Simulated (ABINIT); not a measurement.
Related calculations, starting from InP (F-43m).

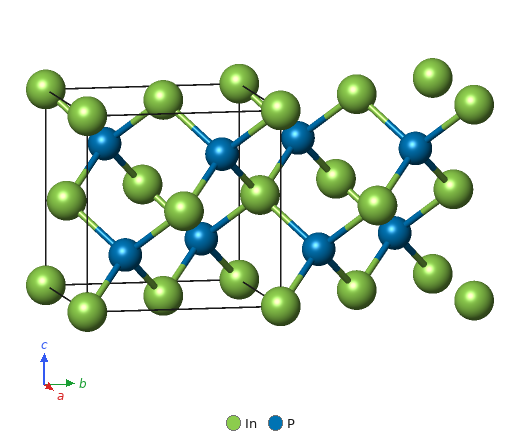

The structure (indium green, phosphorus blue). Bonds to atoms that aren't drawn are left out. 1×2×1 conventional cells are drawn. Some periodic images of atoms are drawn too.

```xyz
2
Lattice="0.0000 2.9343 2.9343 2.9343 0.0000 2.9343 2.9343 2.9343 0.0000" Properties=species:S:1:pos:R:3 pbc="T T T"
In    0.0000    0.0000    0.0000
P     1.4672    1.4672    1.4672
```

The cell and positions come from the Crystallography Open Database and are kept as given unless a step says otherwise.

One G0W0 run on LDA (4×4×4 mesh, 187 bands, screening to 179.6 eV, Godby-Needs plasmon pole) corrected all points of the mesh. The rows give the lowest empty level at some of them and its correction, each set counted from its own valence top. Program: ABINIT 10.8.3.

| k point | LDA level (eV) | correction (eV) |
| --- | --- | --- |
| Γ | 0.4573 | 0.853 |
| (0.500, 0.500, 0.000) | 1.603 | 0.706 |
| (0.250, 0.250, 0.000) | 2.325 | 0.862 |
| (0.500, 0.250, 0.000) | 2.399 | 0.797 |
| (-0.250, 0.250, 0.000) | 2.844 | 0.881 |
| (-0.250, 0.500, 0.250) | 4.181 | 0.614 |

Fit the values against the LDA level by a straight line and predict the withheld point, (0.500, 0.000, 0.000) (LDA level = 1.295). How good is the prediction?

Least squares: the means are x = 2.302 and y = 0.785 eV; Σ(x − x̄)(y − ȳ) = -0.3368 and Σ(x − x̄)² = 7.727, so the slope is -0.04358.

correction: 0.886 −0.0436 x eV, with an r.m.s. residual of 0.082 eV. It predicts 0.829 eV; the run gave 0.890 eV, a miss of +0.061 eV, 22 % of the range of the series. The form is too simple for this series.

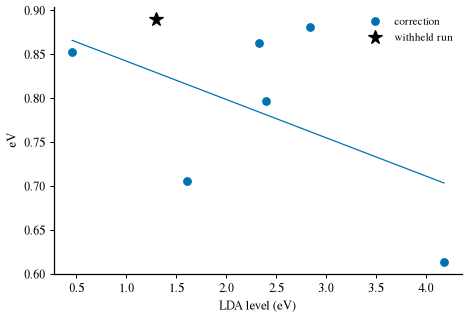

The fit and the withheld run.

A rigid shift has slope zero. Here the lowest empty band is squeezed by 4.4 %, and over these points the correction spans 0.28 eV. The scatter about the line shows that the correction follows the character of each state, not its energy alone.

Limits: not at the basis limit; screening runs away on this mesh; no spin-orbit coupling; coarse k mesh.

Wall times in the study that this comes from, which may hold more runs than are used here (ABINIT, LDA, InP, 2 atoms, cutoff 33 Ha), all on 8 MPI ranks of Arm Neoverse N1, shared host:

| run | k-mesh | bands | screening cutoff | frequencies | wall time |
| --- | --- | --- | --- | --- | --- |
| SCF | 6×6×6 | – | – | – | 12 s |
| states at fixed density | 4×4×4 | 195 | – | – | 47 s |
| screening | 4×4×4 | 187 | 6.6 Ha | plasmon pole | 85 s |
| G0W0 self-energy | 4×4×4 | 187 | 6.6 Ha | plasmon pole | 5.9 min |

Each time is that of one step. Some steps read the files of earlier runs, which need not all be listed here.

[Paths, hosts, dates, memory and timing lines, banners, echoed tables and standing remarks are left out of the program output.]

[Logs are printed without paths, hosts, clocks, repeated set-up lines and the standing remarks that a program may print on its own settings, such as how far it seeks lower states.]

[Runs of the session that timed out or met a known fault of the program may be left out.]

[Hosts, paths, dates, database ids (printed as entryN), source tags and the programs' standing remarks are cut or masked in the printed files.]

[G0W0 gaps are taken among the corrected bands and points alone; a level outside them can change the order at an edge.]

[Where the unnamed code stands beside ABINIT at settings called matched, ABINIT's density can come from a denser mesh and the files from another edition; pairs whose starting gaps differed by over 0.03 eV were left out, so agreement reads better than it is.]
